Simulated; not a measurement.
# AlAsH3+ (singlet): correlated methods under varied settings

What do other methods and options give for AlAsH3+ (singlet) at this geometry, and how long do they take?

The runs use an electronic-structure code, Gaussian basis; the settings change from run to run.

18 further runs of the same task are left out: 7 that didn't finish, 11 set aside as unsound or not needed. Runs told in other sessions of the task aren't counted.

**1. The geometry**

The geometry is a PBE0/def2-TZVP stationary point (not a proven minimum) of the parent state, kept for this charge and spin. No spin-orbit coupling is included. The filled d shell of As may be among the frozen orbitals whatever the setting's name suggests.

5 atoms, charge 1, spin multiplicity 1.

Atoms are counted from 1 here; the program's logs count them from 0.

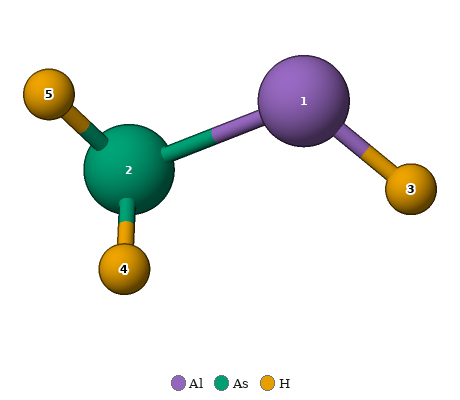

The structure; aluminium purple, arsenic teal, hydrogen amber; atoms are numbered from 1 in the order of the file.

Coordinates:

```xyz
5

Al    0.0310   -0.1318    1.7902
As   -0.0369    0.0362   -0.6598
H    -0.0461    1.2703    2.5728
H     1.2571    0.8436   -0.5890
H     0.7028   -1.2772   -0.8626
```

**2. CASSCF(8,5)/cc-pVDZ**

in.yaml reads:

```yaml
crystal:
  periodic: [false, false, false]
  atoms:
    - {symbol: Al, position_ang: [0.030968, -0.131818, 1.790177]}
    - {symbol: As, position_ang: [-0.036900, 0.036215, -0.659781]}
    - {symbol: H, position_ang: [-0.046103, 1.270326, 2.572815]}
    - {symbol: H, position_ang: [1.257138, 0.843580, -0.588998]}
    - {symbol: H, position_ang: [0.702801, -1.277219, -0.862641]}
basis:
  gaussian: {orbitals: cc-pVDZ}
total_charge: 1
correlation: {active_space: {window: {electrons: 8, orbitals: 5}}}
accuracy: high
output: {forces: true}
```

Launch:

```sh
$ dft run in.yaml --threads 1 --pin off --events-out ev --progress --plain --max-ram 2393MiB
```

Output:

```text
Functional definition: HF
  name "HF"
  cite "Fock, Z. Phys. 61, 126 (1930) doi:10.1007/BF01340294"
  parent pbe
  exchange = exact_x
  correlation = 0
1311 factors; integrals over basis functions are off by at most 4.6e-9 eV
mean field evaluation 1: about -67415.7541 eV, gradient 1.6e1 eV
mean field evaluation 2: about -67415.7609 eV, gradient 1.6e1 eV
mean field evaluation 4: about -67417.2228 eV, gradient 1.6e0 eV
mean field evaluation 8: about -67417.2539 eV, gradient 8.6e-4 eV
mean field -67417.25388609 eV, -2477.5383832577 hartree, gradient 2.5e-8 eV, S^2 0.000000; 0 other end points of the search recorded, 0 dependent functions left out
reference -67417.25388609 eV, -2477.5383832577 hartree; 24, 24 occupied and 36, 36 virtual orbitals, 1311 factors
state -67417.79112282 eV, -2477.5581263435 hartree
the calculation of the forces begins
Total energy: -67417.79112282 eV, -2477.5581263435 hartree
Atom 0 at     0.030968    -0.131818     1.790177 Å, force     0.005955     1.672163    -0.019437 eV/Å
Atom 1 at    -0.036900     0.036215    -0.659781 Å, force     0.492486    -0.903984    -0.227600 eV/Å
Atom 2 at    -0.046103     1.270326     2.572815 Å, force    -0.038691    -0.884771     0.455502 eV/Å
Atom 3 at     1.257138     0.843580    -0.588998 Å, force    -0.177696    -0.053445     0.169339 eV/Å
Atom 4 at     0.702801    -1.277219    -0.862641 Å, force    -0.282055     0.170037    -0.377804 eV/Å
Dipole moment:     0.090189    -0.404318     1.106370 e Å
```

It took 10 s on 1 thread of Arm Neoverse V1, shared host.

From the report: 25 determinants; active occupations 2.00, 2.00, 2.00, 1.91, 0.09.

**3. CCSDT(Q)/B/cc-pVDZ**

Edit in.yaml of step 2 so:

```diff
@@ -11,4 +11,4 @@
 total_charge: 1
-correlation: {active_space: {window: {electrons: 8, orbitals: 5}}}
-accuracy: high
-output: {forces: true}
+magnetization: {spin_polarized: false}
+hamiltonian: {xc: {name: PBE0}}
+correlation: {method: ccsdt_q_b, electrons: outside_noble_gas}
```

The command is unchanged.

Output:

```text
Functional definition: PBE0
  name "PBE0"
  cite "Adamo & Barone, J. Chem. Phys. 110, 6158 (1999) doi:10.1063/1.478522"
  cite "Perdew, Burke & Ernzerhof, Phys. Rev. Lett. 77, 3865 (1996) doi:10.1103/PhysRevLett.77.3865"
  parent pbe
  parameter a = 0.25
  parameter kappa = 0.804
  parameter beta = 0.06672455060314922
  exchange = (1 - a)*pbe_x(kappa = kappa, mu = beta*pi^2/3) + a*exact_x
  correlation = pbe_c(beta = beta)
1189 factors; integrals over basis functions are off by at most 1.8e-7 eV
mean field evaluation 1: about -67464.5009 eV, gradient 2.3e1 eV
mean field evaluation 2: about -67464.5546 eV, gradient 2.3e1 eV
mean field evaluation 4: about -67467.0049 eV, gradient 4.2e0 eV
mean field evaluation 8: about -67467.1070 eV, gradient 3.1e-1 eV
mean field evaluation 16: about -67467.1076 eV, gradient 3.3e-5 eV
mean field -67467.10759628 eV, -2479.3704733152 hartree, gradient 1.6e-6 eV, S^2 0.000000; 0 other end points of the search recorded, 0 dependent functions left out
19 core orbitals not correlated: weight in the atoms' cores, before any rotation towards them, 1.000 or more for the frozen orbitals, at most 0.000 for the correlated occupied ones
reference -67416.86291230 eV, -2477.5240152359 hartree; 5, 5 occupied and 36, 36 virtual orbitals, 1189 factors
second order -4.62127855 eV of doubles, -0.17688309 eV of singles
cycle   1  -5.32292576 eV  change   -5.3e-1 eV  update   8.4e-2
cycle   2  -5.62823673 eV  change   -3.1e-1 eV  update   4.2e-2
cycle   3  -5.81329356 eV  change   -1.9e-1 eV  update   2.3e-2
cycle   4  -5.80177968 eV  change    1.2e-2 eV  update   8.4e-3
cycle   5  -5.80428005 eV  change   -2.5e-3 eV  update   5.6e-3
cycle   6  -5.80718926 eV  change   -2.9e-3 eV  update   2.2e-3
cycle   7  -5.80685090 eV  change    3.4e-4 eV  update   1.3e-3
cycle   8  -5.80662808 eV  change    2.2e-4 eV  update   5.9e-4
cycle   9  -5.80707940 eV  change   -4.5e-4 eV  update   2.9e-4
cycle  10  -5.80698646 eV  change    9.3e-5 eV  update   1.3e-4
cycle  11  -5.80694393 eV  change    4.3e-5 eV  update   6.4e-5
cycle  12  -5.80697229 eV  change   -2.8e-5 eV  update   2.5e-5
cycle  13  -5.80698809 eV  change   -1.6e-5 eV  update   1.2e-5
cycle  14  -5.80699633 eV  change   -8.2e-6 eV  update   5.4e-6
cycle  15  -5.80699924 eV  change   -2.9e-6 eV  update   2.5e-6
cycle  16  -5.80699855 eV  change    6.8e-7 eV  update   1.4e-6
cycle  17  -5.80699810 eV  change    4.5e-7 eV  update   6.5e-7
perturbative correction -0.01277137 eV, -0.0004693391 hartree
Total energy: -67422.68268177 eV, -2477.7378878192 hartree
```

It took 19 s on 1 thread of Arm Neoverse V1, shared host; peak memory 0.3 GiB.

From the report: correlation -5.8198 eV; T1 0.015; largest double amplitude 0.12. The orbitals are Kohn-Sham ones, so correlation energy and T1 don't compare with those on Hartree-Fock orbitals.

**4. CCSDT(Q) on UHF/6-31G**

Edit in.yaml of step 3 so:

```diff
@@ -9,6 +9,7 @@
 basis:
-  gaussian: {orbitals: cc-pVDZ}
+  gaussian: {orbitals: 6-31G, fitting: {mean_field: def2-universal-jkfit}, point_charges: [{charge: 0.50, position_ang: [4.087, 0.995, 0.135]}]}
 total_charge: 1
-magnetization: {spin_polarized: false}
-hamiltonian: {xc: {name: PBE0}}
-correlation: {method: ccsdt_q_b, electrons: outside_noble_gas}
+magnetization: {spin_polarized: true, initial_magnetization: 0}
+hamiltonian: {pseudopotentials: {relativity: none}}
+correlation: {method: ccsdt_q, electrons: outside_noble_gas, diis_vectors: 12}
+scf: {lower_state_search: off}
```

Same command.

Output:

```text
Functional definition: HF
  name "HF"
  cite "Fock, Z. Phys. 61, 126 (1930) doi:10.1007/BF01340294"
  parent pbe
  exchange = exact_x
  correlation = 0
these checks for a lower state are left out or cut short: stability, starts, cluster_reference, orbital_swaps, neighbouring_geometries, increment
448 factors; integrals over basis functions are off by at most 1.0e-1 eV
mean field evaluation 1: about -67404.1022 eV, gradient 1.2e1 eV
mean field evaluation 2: about -67405.3377 eV, gradient 6.9e0 eV
mean field evaluation 4: about -67405.5825 eV, gradient 4.6e-1 eV
mean field -67405.58870643 eV, -2477.1096958123 hartree, gradient 8.1e-7 eV, S^2 0.000000; 0 other end points of the search recorded, 0 dependent functions left out
19 core orbitals not correlated: weight in the atoms' cores, before any rotation towards them, 0.999 or more for the frozen orbitals, at most 0.000 for the correlated occupied ones
reference -67405.58870643 eV, -2477.1096958123 hartree; 5, 5 occupied and 24, 24 virtual orbitals, 448 factors
second order -2.47191442 eV of doubles, -0.00000000 eV of singles
cycle   1  -2.99730974 eV  change   -5.3e-1 eV  update   8.8e-2
cycle   2  -3.32378028 eV  change   -3.3e-1 eV  update   4.5e-2
cycle   3  -3.43555815 eV  change   -1.1e-1 eV  update   2.6e-2
cycle   4  -3.44013002 eV  change   -4.6e-3 eV  update   1.2e-2
cycle   5  -3.44397541 eV  change   -3.8e-3 eV  update   4.8e-3
cycle   6  -3.44499355 eV  change   -1.0e-3 eV  update   2.3e-3
cycle   7  -3.44381458 eV  change    1.2e-3 eV  update   1.0e-3
cycle   8  -3.44431586 eV  change   -5.0e-4 eV  update   5.2e-4
cycle   9  -3.44463142 eV  change   -3.2e-4 eV  update   2.2e-4
cycle  10  -3.44439864 eV  change    2.3e-4 eV  update   9.7e-5
cycle  11  -3.44433512 eV  change    6.4e-5 eV  update   4.3e-5
cycle  12  -3.44437577 eV  change   -4.1e-5 eV  update   2.0e-5
cycle  13  -3.44438514 eV  change   -9.4e-6 eV  update   8.2e-6
cycle  14  -3.44437826 eV  change    6.9e-6 eV  update   3.3e-6
cycle  15  -3.44437909 eV  change   -8.3e-7 eV  update   1.4e-6
cycle  16  -3.44437922 eV  change   -1.3e-7 eV  update   5.8e-7
perturbative correction -0.00527947 eV, -0.0001940171 hartree
Total energy: -67409.03836513 eV, -2477.2364684311 hartree
Checks for a lower state left out: stability, starts, cluster_reference, orbital_swaps, neighbouring_geometries, increment
```

Wall time 9 s (1 thread of Arm Neoverse V1, shared host).

From the report: ⟨S²⟩ of the determinant 0.000 (pure singlet: 0.00); correlation -3.4497 eV; T1 0.029; largest double amplitude 0.14.

**5. All runs side by side**

```tsv
level	correlated	functions	energy (eV)	time
CASSCF(8,5)/cc-pVDZ		60	-67417.7911	10 s
CCSDT(Q)/B/cc-pVDZ (on PBE0 orbitals)	outside noble gas	60	-67422.6827	19 s
CCSDT(Q) on UHF/6-31G (beside a point charge)	outside noble gas	48	-67409.0384	9 s
```

**6. Results**

| quantity | value |
| --- | --- |
| runs | 3 |
| quickest | CCSDT(Q) on UHF/6-31G (beside a point charge), 9 s |
| slowest | CCSDT(Q)/B/cc-pVDZ (on PBE0 orbitals), 19 s |

Total energies in different bases, with other cores or another treatment of relativity can't be set against each other. «valence» and «outside noble gas» are the program's key words; the logs give how many orbitals each freezes, and for Ga to Kr the 3d shell needn't follow the word's plain sense. CCSDT(Q)/B/cc-pVDZ (on PBE0 orbitals) took 2 times as long as CCSDT(Q) on UHF/6-31G (beside a point charge); the jobs differ in more than the method.
